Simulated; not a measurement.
# How W expands on heating

Tungsten (W) in the cubic space group Im3̄m, with a = 3.136 Å. Computed with LDA phonons from the program in the quasi-harmonic approximation.

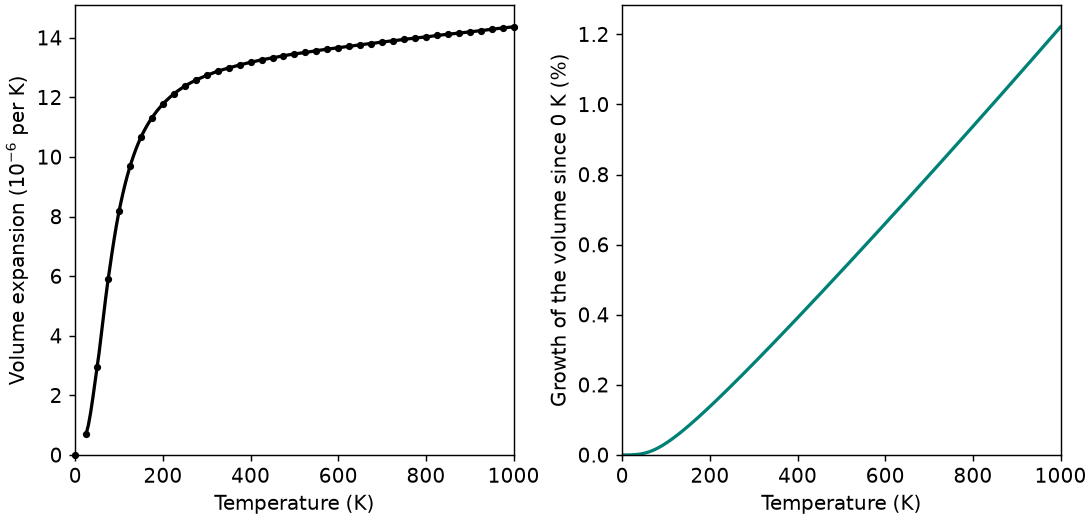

At 300 K the volume grows by 12.7 × 10⁻⁶ per kelvin, which is 4.2 × 10⁻⁶ for a length. From 0 to 1000 K the volume grows by 1.22 % in all. The quasi-harmonic approximation behind this lets the phonons depend on the volume and on nothing else, which fails near melting.

Cost of the run (DFPT phonons, LDA, W, 1 atom, k-mesh 20×20×20, cutoff 420 eV, q-mesh 4×4×4): 68 s of wall time on 8 threads of Arm Neoverse V1, shared host.
